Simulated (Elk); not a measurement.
## Energy-loss spectra of TePb at finite momentum

What would EELS show for TePb at finite q?

Method: DFT, PBE, all-electron APW+lo, Dirac cores, scalar-relativistic bands, RPA, finite momentum transfer, in Elk 11.2.3 (patched build).

### 1. Starting point

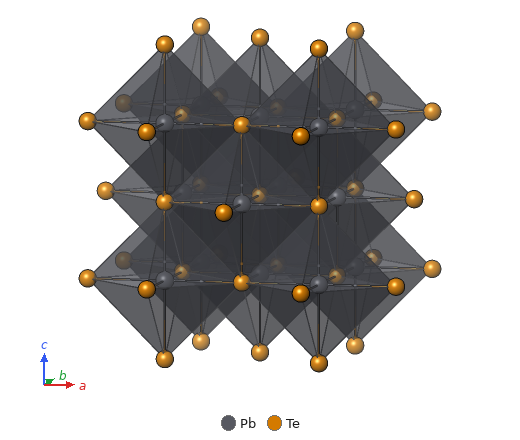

Start, viewed slightly off an axis; lead dark grey, tellurium orange. This picture shows the conventional cell, with its axes. Some periodic images of atoms are drawn too.

### 2. Ground state

The self-consistent density comes first; it also tells whether there is a gap, which decides the occupations and the need for a Drude term.

This step: DFT, PBE, all-electron APW+lo, Dirac cores, scalar-relativistic bands, ground state (Elk 11.2.3 (patched build)).

elk.in

```
tasks
  0
  120

xctype
  20

nempty
  14

lorbcnd
  .true.

rgkmax
  7.0

swidth
  0.0018375

maxscl
  100

epsengy
  1e-05

sppath
  './'

avec
  0.000000000000 6.105705108666 6.105705108666
  6.105705108666 0.000000000000 6.105705108666
  6.105705108666 6.105705108666 0.000000000000

atoms
  2
  'Pb.in'
  1
  0.000000000000 0.000000000000 0.000000000000   0.000 0.000 0.000
  'Te.in'
  1
  0.500000000000 0.500000000000 0.500000000000   0.000 0.000 0.000

ngridk
  9 9 9
```

Command:

```bash
OMP_NUM_THREADS=4 elk
```

Numbers of over 12 decimals in the logs are rounded to 6 here.

What it wrote:

```text
┌─────────────────────────┐
│ Elk code version 11.2.3 │
└─────────────────────────┘

All units are atomic (Hartree, Bohr, etc.)

┌─────────────────────────────────────────────────┐
│ Ground-state run starting from atomic densities │
└─────────────────────────────────────────────────┘

Lattice vectors :
   0.000000000       6.105705109       6.105705109
   6.105705109       0.000000000       6.105705109
   6.105705109       6.105705109       0.000000000

Reciprocal lattice vectors :
 -0.5145339642      0.5145339642      0.5145339642
[...]
species : 1 (Pb)
   atom 1                    :    80.21396606     (  0.1173128333E-02)
  species : 2 (Te)
   atom 1                    :    49.96597886     (  0.4007270809E-03)
 total in muffin-tins        :    130.1799449
 total calculated charge     :    133.9984220
 total charge                :    134.0000000
 error                       :   0.1578010768E-02

┌──────────────────────────────┐
│ Self-consistent loop stopped │
└──────────────────────────────┘

Warning : core states of species 1 leak from the muffin-tin :   0.1173128333E-02

Warning : core states of species 2 leak from the muffin-tin :   0.4007270809E-03

Wrote STATE.OUT
[key lines of the parts left out:]
total energy                :     -27725.588118014
```

Run time: 12 s. Hardware: 4 threads of Arm Neoverse V1, shared host; peak memory 0.1 GiB; 37 s of CPU time.

This step gave:

| Item | Value |
| --- | --- |
| total energy | -27726 Ha |
| Fermi energy | 5.262 eV |
| DOS at the Fermi level | 1.18e-4 states/eV/cell |
| gap on the k-mesh | 0.9017 eV |
| direct gap on the mesh | 0.9017 eV |

There is a gap, 0.90 eV on this mesh (points off the mesh can give less).

### 3. Loss at finite momentum

The inverse dielectric function at finite momentum is what electrons and inelastic X-rays measure.

This step: DFT, PBE, all-electron APW+lo, Dirac cores, scalar-relativistic bands, RPA, finite momentum transfer (Elk 11.2.3 (patched build)).

elk.in, as its differences from that of step 2:

```diff
@@ -1,4 +1,12 @@
 tasks
-  0
-  120
+  320
+
+fxctype
+  1
+
+gmaxrf
+  2.2
+
+vecql
+  0.222222222222 0.000000000000 0.000000000000
 
@@ -17,9 +25,7 @@
 swidth
-  0.0018375
+  0.0073499
 
-maxscl
-  100
-
-epsengy
-  1e-05
+wplot
+  400 100 0
+  0.0 1.10248
```

Command:

```bash
OMP_NUM_THREADS=4 elk
```

What it wrote:

```text
┌─────────────────────────────────┐
│ Elk code version 11.2.3 started │
└─────────────────────────────────┘

Info(readinput): the functional depends on the density's gradient
 muffin-tin radial points multiplied by    2.00000
 (not where nrmtscf is given)

┌────────────────────┐
│ Current task : 320 │
└────────────────────┘

Info(tddftlr):
 Dielectric tensor written to EPSILON_TDDFT.OUT
 Inverse written to EPSINV_TDDFT.OUT
 q-vector (lattice coordinates) :
  0.2222222222       0.000000000       0.000000000
 q-vector length :   0.1980442151

┌──────────────────┐
│ Elk code stopped │
└──────────────────┘
```

Wall time 4.1 min (4 threads); peak memory 0.12 GiB; 16 min of CPU time.

This step gave:

* centre of weight of the strongest loss peak in the window: 14.53 eV

|q| = 0.37 Å⁻¹. The momentum lies along (-0.58, 0.58, 0.58); shown as far as the bands summed reach, 25 eV; sum at mesh points, not converged in k. Loss function −Im 1/ε(q,E), q = 0.37 Å⁻¹ against energy loss; read off at these points:

```tsv
energy loss (eV)	loss function −Im 1/ε(q,E), q = 0.37 Å⁻¹
2.0	0.0121
4.0	0.0456
6.0	0.190
8.0	0.570
10.0	0.550
12.0	1.01
14.0	1.78
15.0	2.10
16.0	1.24
18.0	0.777
18.7	1.06
20.0	0.903
21.0	1.03
22.0	0.737
24.0	0.382
```

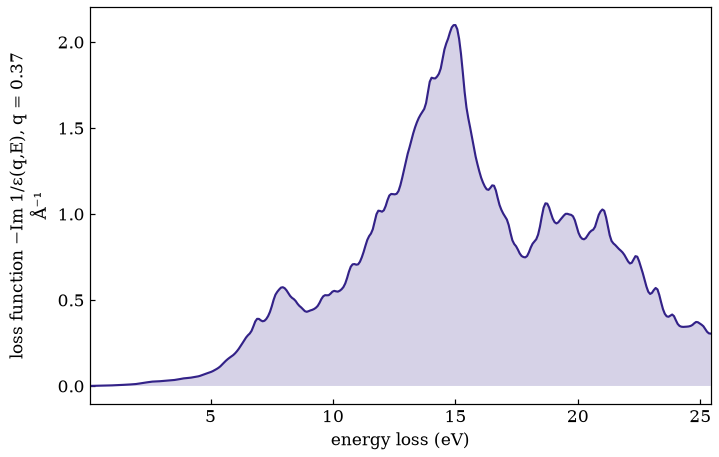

Loss function −Im 1/ε(q,E), q = 0.37 Å⁻¹, plotted against energy loss.

### 4. What came out

```json
{
  "centre of weight of the strongest loss peak in the window (loss at finite momentum, q = 0.37 per Å)": "14.5 eV"
}
```

In words: At q = 0.37 Å⁻¹ the loss function has distinct maxima near 7.9 eV, 15.0 eV, 18.7 eV and 21.0 eV. Heights and fine structure depend on the k-mesh and the broadening typed. Spin-orbit coupling is left out although heavy atoms are present. The window ends at 25 eV, and stronger loss can lie above it. Excitons are missing, and the PBE gap shifts the onset of loss.

[Machine, clock and banner lines and Python warnings are left out of the logs.]

[Logs are printed without paths, hosts, clocks, repeated set-up lines and the standing remarks that a program may print on its own settings, such as how far it seeks lower states.]

[Hosts, paths, dates, database ids (printed as entryN), source tags and the programs' standing remarks are cut or masked in the printed files.]
